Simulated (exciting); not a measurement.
Two BSE runs for the Nb L₃ edge of Nb2O5, space group C2/m. Run A: exciting, all-electron LAPW+lo, LDA, exchange and screened direct term (singlet BSE), 3×3×3 shifted k points, 45 conduction bands, |G+q| up to 3 bohr⁻¹ (2 in the exchange term), full RPA screening with nempty = 75, Lorentzian half width 0.83 eV. Run B has a fault in its input.

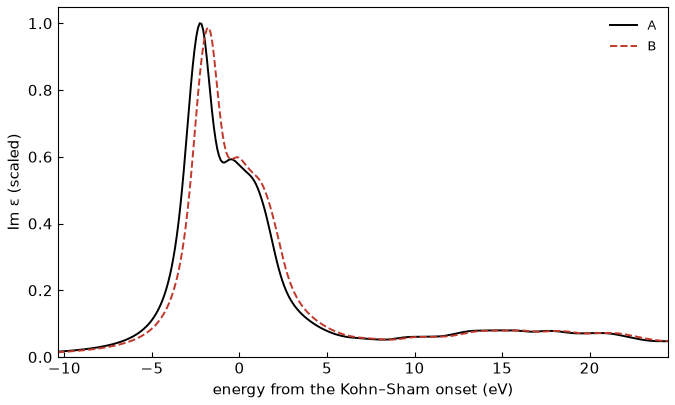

Energy from the Kohn–Sham onset, core level to the lowest empty state found on the meshes used; one zero for both, scaled to A's maximum.

**Question.** What most likely went wrong in run B?

The basis cutoff rgkmax is far too low (basis cutoff rgkmax from 6.5 to 4.5). The spectrum differs from run A by 21 % r.m.s. Moving the earlier curve by +0.4 eV leaves 2 %. The highest maximum lies at -1.8 eV (0.99), against -2.3 eV (1.00). The first bright state moves from -2.70 to -2.28 eV. The lowest bare transition of this run lies at 0.89 eV, against 0.46. A small basis shifts bands and core levels against each other. Other settings could leave a like mark; this is the change that was made.

Wall times in the study that this comes from, which may hold more runs than are used here (exciting, LDA, LAPW, Nb2O5, 7 atoms), all on 4 MPI ranks of Arm Neoverse V2, shared host:

| run | k-mesh | empty bands | runs | wall time |
| --- | --- | --- | --- | --- |
| SCF | 4×4×3 | – | 2 | 4.2 to 4.5 min each |
| core-level BSE | 3×3×3 | 45 | 1 | 22 min |
| SCF (altered settings) | 4×4×3 | – | 1 | 82 s |
| core-level BSE (altered settings) | 3×3×3 | 45 | 1 | 15 min |

Each time is that of one step. Some steps read the files of earlier runs, which need not all be listed here.

[Hosts, paths, dates, database ids (printed as entryN), source tags and the programs' standing remarks are cut or masked in the printed files.]
